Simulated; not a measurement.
# FGaH4Si: single points with varied inputs

How do the results and run time of FGaH4Si respond when the settings are drawn wide?

Method: the settings change from run to run; program: unnamed code, Gaussian basis.

**1. The relaxed structure**

An earlier PBE0-D4 in a triple-zeta def2 set relaxation fixed the geometry.

SMILES `F[SiH2][GaH2]`, 7 atoms, charge 0, spin multiplicity 1.

Atoms are counted from 1 here; the program's logs count them from 0.

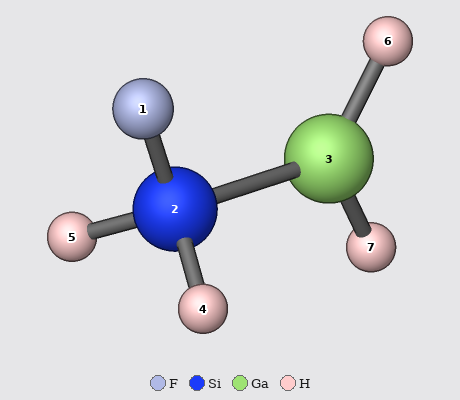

The geometry (fluorine light blue, silicon blue, gallium green, hydrogen pink); atoms are numbered from 1 in the order of the file.

**2. CAM-B3LYP/def2-SVP**

Set apart from the defaults: charge +1, multiplicity 2, atoms shaken by 0.15 Å.

The input, in.yaml:

```yaml
crystal:
  periodic: [false, false, false]
  atoms:
    - {symbol: F, position_ang: [-2.273159, -0.296362, 0.743626]}
    - {symbol: Si, position_ang: [-1.015073, -0.188722, -0.453073]}
    - {symbol: Ga, position_ang: [1.227376, 0.331446, 0.508169]}
    - {symbol: H, position_ang: [-0.951055, -1.483197, -1.171150]}
    - {symbol: H, position_ang: [-1.306609, 1.146347, -1.279065]}
    - {symbol: H, position_ang: [1.519683, 0.171049, 1.992560]}
    - {symbol: H, position_ang: [2.616766, 0.436245, -0.065092]}
basis:
  gaussian: {orbitals: def2-SVP}
total_charge: 1
magnetization: {spin_polarized: true, initial_magnetization: 1}
hamiltonian: {xc: {name: CAM-B3LYP}}
```

On the command line:

```
dft run in.yaml --threads 2 --pin off --events-out ev --progress --plain --max-ram 4352MiB
```

The log of the run:

```text
Functional definition: CAM-B3LYP
  name "CAM-B3LYP"
  cite "Yanai, Tew & Handy, Chem. Phys. Lett. 393, 51 (2004) doi:10.1016/j.cplett.2004.06.011"
  cite "Iikura, Tsuneda, Yanai & Hirao, J. Chem. Phys. 115, 3540 (2001) doi:10.1063/1.1383587"
  cite "Becke, Phys. Rev. A 38, 3098 (1988) doi:10.1103/PhysRevA.38.3098"
  cite "Lee, Yang & Parr, Phys. Rev. B 37, 785 (1988) doi:10.1103/PhysRevB.37.785"
  cite "Vosko, Wilk & Nusair, Can. J. Phys. 58, 1200 (1980) doi:10.1139/p80-159"
  parameter alpha = 0.19
  parameter beta = 0.46
  parameter omega = 0.33/bohr
  parameter ac = 0.81
  # Exact exchange under (alpha + beta erf(omega r))/r, Becke's under what is left of 1/r.
  exchange = (1 - alpha - beta)*b88_x + beta*b88_x_sr(omega) + alpha*exact_x + beta*exact_x_lr(omega)
  correlation = (1 - ac)*vwn5_c + ac*lyp_c
824 factors; integrals over basis functions are off by at most 1.2e-3 eV
278 factors; integrals over basis functions are off by at most 7.5e-6 eV
mean field evaluation 1: about -63010.6101 eV, gradient 4.9e1 eV
mean field evaluation 2: about -62870.2850 eV, gradient 1.5e2 eV
mean field evaluation 4: about -63018.8563 eV, gradient 6.4e0 eV
mean field evaluation 8: about -63019.0066 eV, gradient 7.3e-1 eV
mean field evaluation 16: about -63019.0557 eV, gradient 4.6e-2 eV
mean field evaluation 32: about -63018.2692 eV, gradient 5.1e0 eV
mean field -63019.05587255 eV, -2315.9075874659 hartree, gradient 3.1e-5 eV, S^2 0.761798; 2 other end points of the search recorded, 0 dependent functions left out
reference -63019.05599322 eV, -2315.9075919005 hartree; 29, 28 occupied and 55, 56 virtual orbitals, 824 factors
Total energy: -63019.05599322 eV, -2315.9075919005 hartree
```

It took 2.4 s on 2 threads of Intel Xeon 6975P-C, shared host; peak memory 0.36 GiB.

⟨S²⟩ 0.762.

**3. r2SCANh/cc-pVTZ-DK**

The input, in.yaml:

```yaml
crystal:
  periodic: [false, false, false]
  atoms:
    - {symbol: F, position_ang: [-2.135294, -0.174658, 0.502957]}
    - {symbol: Si, position_ang: [-0.881884, -0.107762, -0.505821]}
    - {symbol: Ga, position_ang: [1.212100, 0.147135, 0.675569]}
    - {symbol: H, position_ang: [-0.903989, -1.358180, -1.316488]}
    - {symbol: H, position_ang: [-1.127619, 1.030594, -1.435869]}
    - {symbol: H, position_ang: [1.294698, 0.234087, 2.240422]}
    - {symbol: H, position_ang: [2.541999, 0.228784, -0.160770]}
basis:
  gaussian: {orbitals: cc-pVTZ-DK}
hamiltonian: {xc: {name: r2SCANh}}
output: {forces: true}
```

Launched as before.

The log of the run:

```text
Functional definition: r2SCANh
  name "r2SCANh"
  cite "Bursch, Neugebauer, Ehlert & Grimme, J. Chem. Phys. 156, 134105 (2022) doi:10.1063/5.0086040"
  cite "Furness, Kaplan, Ning, Perdew & Sun, J. Phys. Chem. Lett. 11, 8208 (2020) doi:10.1021/acs.jpclett.0c02405"
  cite "Furness, Kaplan, Ning, Perdew & Sun, J. Phys. Chem. Lett. 11, 9248 (2020) doi:10.1021/acs.jpclett.0c03077"
  parent r2scan
  parameter a = 0.1
  parameter k0 = 0.174
  parameter k1 = 0.065
  parameter a1 = 4.9479
  exchange = (1 - a)*r2scan_x(k0 = k0, k1 = k1, a1 = a1) + a*exact_x
  correlation = r2scan_c
1032 factors; their error is unknown
mean field evaluation 1: about -63571.5026 eV, gradient 3.6e1 eV
mean field evaluation 2: about -63569.1895 eV, gradient 5.6e1 eV
mean field evaluation 4: about -63573.3930 eV, gradient 2.4e0 eV
mean field evaluation 8: about -63573.3983 eV, gradient 5.9e-2 eV
mean field evaluation 16: about -63573.4743 eV, gradient 2.2e-5 eV
mean field -63573.47429084 eV, -2336.2820885398 hartree, gradient 2.2e-5 eV, S^2 0.000000; 0 other end points of the search recorded, 0 dependent functions left out
the calculation of the forces begins
reference -63573.47430355 eV, -2336.2820890070 hartree; 29, 29 occupied and 134, 134 virtual orbitals, 1032 factors
Total energy: -63573.47430355 eV, -2336.2820890070 hartree
Relativity: scalar
Atom 0 at    -2.135294    -0.174658     0.502957 Å, force    -0.113855    -0.005568     0.102437 eV/Å
Atom 1 at    -0.881884    -0.107762    -0.505821 Å, force     0.233480     0.019194    -0.050780 eV/Å
Atom 2 at     1.212100     0.147135     0.675569 Å, force     0.074182     0.008623     0.027232 eV/Å
Atom 3 at    -0.903989    -1.358180    -1.316488 Å, force     0.010803     0.024765     0.017075 eV/Å
Atom 4 at    -1.127619     1.030594    -1.435869 Å, force     0.015349    -0.020526     0.019385 eV/Å
Atom 5 at     1.294698     0.234087     2.240422 Å, force    -0.004652    -0.014110    -0.267888 eV/Å
Atom 6 at     2.541999     0.228784    -0.160770 Å, force    -0.215307    -0.012378     0.152539 eV/Å
Dipole moment:     0.215060     0.014684    -0.108772 e Å
```

Wall time 3 s (2 threads of Intel Xeon 6975P-C, shared host); peak memory 0.39 GiB.

Largest force 0.268 eV/Å, dipole 1.16 D.

**4. B2PLYP/pcseg-2**

This run has coordinates scaled by 0.92.

The input, in.yaml:

```yaml
crystal:
  periodic: [false, false, false]
  atoms:
    - {symbol: F, position_ang: [-1.964470, -0.160686, 0.462720]}
    - {symbol: Si, position_ang: [-0.811333, -0.099141, -0.465355]}
    - {symbol: Ga, position_ang: [1.115132, 0.135364, 0.621523]}
    - {symbol: H, position_ang: [-0.831670, -1.249525, -1.211169]}
    - {symbol: H, position_ang: [-1.037410, 0.948147, -1.320999]}
    - {symbol: H, position_ang: [1.191122, 0.215360, 2.061188]}
    - {symbol: H, position_ang: [2.338639, 0.210482, -0.147908]}
basis:
  gaussian: {orbitals: pcseg-2}
hamiltonian: {xc: {name: B2PLYP}}
output: {forces: true}
```

Launched as before.

The log of the run:

```text
Functional definition: B2PLYP
  name "B2PLYP"
  cite "Grimme, J. Chem. Phys. 124, 034108 (2006) doi:10.1063/1.2148954"
  cite "Becke, Phys. Rev. A 38, 3098 (1988) doi:10.1103/PhysRevA.38.3098"
  cite "Lee, Yang & Parr, Phys. Rev. B 37, 785 (1988) doi:10.1103/PhysRevB.37.785"
  parameter a = 0.53
  parameter c = 0.27
  exchange = (1 - a)*b88_x + a*exact_x
  correlation = (1 - c)*lyp_c + c*(mp2_os + mp2_ss)
989 factors; integrals over basis functions are off by at most 1.7e-3 eV
mean field evaluation 1: about -63018.2431 eV, gradient 3.1e1 eV
mean field evaluation 2: about -63018.3244 eV, gradient 3.1e1 eV
mean field evaluation 4: about -63019.7784 eV, gradient 2.2e0 eV
mean field evaluation 8: about -63019.7885 eV, gradient 3.7e-2 eV
mean field evaluation 16: about -63019.7885 eV, gradient 2.8e-6 eV
mean field -63019.78852485 eV, -2315.9345119415 hartree, gradient 2.8e-6 eV, S^2 0.000000; 0 other end points of the search recorded, 0 dependent functions left out
15 core orbitals not correlated: weight in the atoms' cores, before any rotation towards them, 1.000 or more for the frozen orbitals, at most 0.000 for the correlated occupied ones
reference -63019.78870699 eV, -2315.9345186350 hartree; 14, 14 occupied and 134, 134 virtual orbitals, 989 factors
second order -17.35288170 eV of doubles, -0.00000000 eV of singles
the calculation of the forces begins
Total energy: -63024.47398505 eV, -2316.1066994279 hartree
Atom 0 at    -1.964470    -0.160686     0.462720 Å, force    -4.946682    -0.265381     3.954600 eV/Å
Atom 1 at    -0.811333    -0.099141    -0.465355 Å, force     2.925246     0.180658    -1.863789 eV/Å
Atom 2 at     1.115132     0.135364     0.621523 Å, force     0.164900     0.017154     0.029369 eV/Å
Atom 3 at    -0.831670    -1.249525    -1.211169 Å, force     0.070755    -2.201772    -1.513908 eV/Å
Atom 4 at    -1.037410     0.948147    -1.320999 Å, force    -0.323685     2.016180    -1.724638 eV/Å
Atom 5 at     1.191122     0.215360     2.061188 Å, force     0.181318     0.129613     2.228444 eV/Å
Atom 6 at     2.338639     0.210482    -0.147908 Å, force     1.928148     0.123548    -1.110078 eV/Å
Dipole moment:     0.140053     0.009386    -0.074272 e Å
```

It took 5.5 s on 2 threads of Intel Xeon 6975P-C, shared host; peak memory 0.53 GiB.

Largest force 6.339 eV/Å, dipole 0.76 D.

**5. CAM-B3LYP/def2-SVPD**

The input, in.yaml:

```yaml
crystal:
  periodic: [false, false, false]
  atoms:
    - {symbol: F, position_ang: [-2.135294, -0.174658, 0.502957]}
    - {symbol: Si, position_ang: [-0.881884, -0.107762, -0.505821]}
    - {symbol: Ga, position_ang: [1.212100, 0.147135, 0.675569]}
    - {symbol: H, position_ang: [-0.903989, -1.358180, -1.316488]}
    - {symbol: H, position_ang: [-1.127619, 1.030594, -1.435869]}
    - {symbol: H, position_ang: [1.294698, 0.234087, 2.240422]}
    - {symbol: H, position_ang: [2.541999, 0.228784, -0.160770]}
basis:
  gaussian: {orbitals: def2-SVPD}
hamiltonian: {xc: {name: CAM-B3LYP}}
output: {forces: true}
```

Same command.

The log of the run:

```text
Functional definition: CAM-B3LYP
  name "CAM-B3LYP"
  cite "Yanai, Tew & Handy, Chem. Phys. Lett. 393, 51 (2004) doi:10.1016/j.cplett.2004.06.011"
  cite "Iikura, Tsuneda, Yanai & Hirao, J. Chem. Phys. 115, 3540 (2001) doi:10.1063/1.1383587"
  cite "Becke, Phys. Rev. A 38, 3098 (1988) doi:10.1103/PhysRevA.38.3098"
  cite "Lee, Yang & Parr, Phys. Rev. B 37, 785 (1988) doi:10.1103/PhysRevB.37.785"
  cite "Vosko, Wilk & Nusair, Can. J. Phys. 58, 1200 (1980) doi:10.1139/p80-159"
  parameter alpha = 0.19
  parameter beta = 0.46
  parameter omega = 0.33/bohr
  parameter ac = 0.81
  # Exact exchange under (alpha + beta erf(omega r))/r, Becke's under what is left of 1/r.
  exchange = (1 - alpha - beta)*b88_x + beta*b88_x_sr(omega) + alpha*exact_x + beta*exact_x_lr(omega)
  correlation = (1 - ac)*vwn5_c + ac*lyp_c
1133 factors; integrals over basis functions are off by at most 1.4e-3 eV
437 factors; integrals over basis functions are off by at most 1.5e-5 eV
mean field evaluation 1: about -63028.0998 eV, gradient 3.6e1 eV
mean field evaluation 2: about -63026.8357 eV, gradient 4.9e1 eV
mean field evaluation 4: about -63030.0685 eV, gradient 1.9e0 eV
mean field evaluation 8: about -63030.0737 eV, gradient 3.1e-2 eV
mean field -63030.07372468 eV, -2316.3124860637 hartree, gradient 7.8e-5 eV, S^2 0.000000; 0 other end points of the search recorded, 0 dependent functions left out
the calculation of the forces begins
reference -63030.07386612 eV, -2316.3124912612 hartree; 29, 29 occupied and 88, 88 virtual orbitals, 1133 factors
Total energy: -63030.07386612 eV, -2316.3124912612 hartree
Atom 0 at    -2.135294    -0.174658     0.502957 Å, force    -1.020851    -0.054738     0.817130 eV/Å
Atom 1 at    -0.881884    -0.107762    -0.505821 Å, force     1.098102     0.060807    -0.837622 eV/Å
Atom 2 at     1.212100     0.147135     0.675569 Å, force     0.045800     0.007025     0.048698 eV/Å
Atom 3 at    -0.903989    -1.358180    -1.316488 Å, force    -0.023586    -0.016511     0.008732 eV/Å
Atom 4 at    -1.127619     1.030594    -1.435869 Å, force    -0.026019     0.012636     0.007340 eV/Å
Atom 5 at     1.294698     0.234087     2.240422 Å, force    -0.001982    -0.004885    -0.090870 eV/Å
Atom 6 at     2.541999     0.228784    -0.160770 Å, force    -0.071464    -0.004333     0.046592 eV/Å
Dipole moment:     0.259324     0.017679    -0.131703 e Å
```

Wall time 1.9 s (2 threads of Intel Xeon 6975P-C, shared host); peak memory 0.36 GiB.

Largest force 1.382 eV/Å, dipole 1.40 D.

**6. HSE06/cc-pVTZ**

This run has unrestricted orbitals, atoms shaken by 0.08 Å, a grid of angular degree 23, finite nuclei, the search for lower states set to full.

The input, in.yaml:

```yaml
crystal:
  periodic: [false, false, false]
  atoms:
    - {symbol: F, position_ang: [-2.084547, -0.189220, 0.620534]}
    - {symbol: Si, position_ang: [-0.829437, -0.131761, -0.475295]}
    - {symbol: Ga, position_ang: [1.307265, 0.100307, 0.692180]}
    - {symbol: H, position_ang: [-0.952969, -1.175269, -1.446199]}
    - {symbol: H, position_ang: [-1.322953, 1.143707, -1.342655]}
    - {symbol: H, position_ang: [1.332510, 0.308410, 2.279415]}
    - {symbol: H, position_ang: [2.527408, 0.197178, -0.240927]}
basis:
  gaussian: {orbitals: cc-pVTZ, final_grid: {core_spheres: 8, valence_spheres: 7, degree: 23}, nuclear_model: gaussian}
magnetization: {spin_polarized: true, initial_magnetization: 0}
hamiltonian: {xc: {name: HSE06}}
scf: {lower_state_search: full}
```

The command is unchanged.

The log of the run:

```text
Functional definition: HSE06
  name "HSE06"
  cite "Heyd, Scuseria & Ernzerhof, J. Chem. Phys. 118, 8207 (2003) doi:10.1063/1.1564060"
  cite "Krukau, Vydrov, Izmaylov & Scuseria, J. Chem. Phys. 125, 224106 (2006) doi:10.1063/1.2404663"
  cite "Heyd & Scuseria, J. Chem. Phys. 120, 7274 (2004) doi:10.1063/1.1668634"
  cite "Ernzerhof & Perdew, J. Chem. Phys. 109, 3313 (1998) doi:10.1063/1.476928"
  cite "Perdew, Burke & Ernzerhof, Phys. Rev. Lett. 77, 3865 (1996) doi:10.1103/PhysRevLett.77.3865"
  parent pbe
  parameter a = 0.25
  parameter omega = 0.11/bohr
  # The whole range is PBE's own exchange, as in plane waves. The composition of these papers is wPBEh.
  exchange = pbe_x - a*pbe_x_sr(omega) + a*exact_x_sr(omega)
  correlation = pbe_c
1070 factors; their error is unknown
92 factors; integrals over basis functions are off by at most 5.6e-7 eV
mean field evaluation 1: about -63024.9828 eV, gradient 2.5e1 eV
mean field evaluation 2: about -63022.3864 eV, gradient 4.0e1 eV
mean field evaluation 4: about -63026.9464 eV, gradient 1.6e0 eV
mean field evaluation 8: about -63026.9546 eV, gradient 4.6e-2 eV
mean field evaluation 16: about -63025.2075 eV, gradient 2.5e1 eV
mean field -63027.18267368 eV, -2316.2062418989 hartree, gradient 4.7e-5 eV, S^2 0.000000; 0 other end points of the search recorded, 0 dependent functions left out
reference -63027.18272159 eV, -2316.2062436595 hartree; 29, 29 occupied and 134, 134 virtual orbitals, 1070 factors
Total energy: -63027.18272159 eV, -2316.2062436595 hartree
```

Wall time 2.2 s (2 threads of Intel Xeon 6975P-C, shared host); peak memory 0.5 GiB.

⟨S²⟩ 0.000.

[end of part 1 of 2]
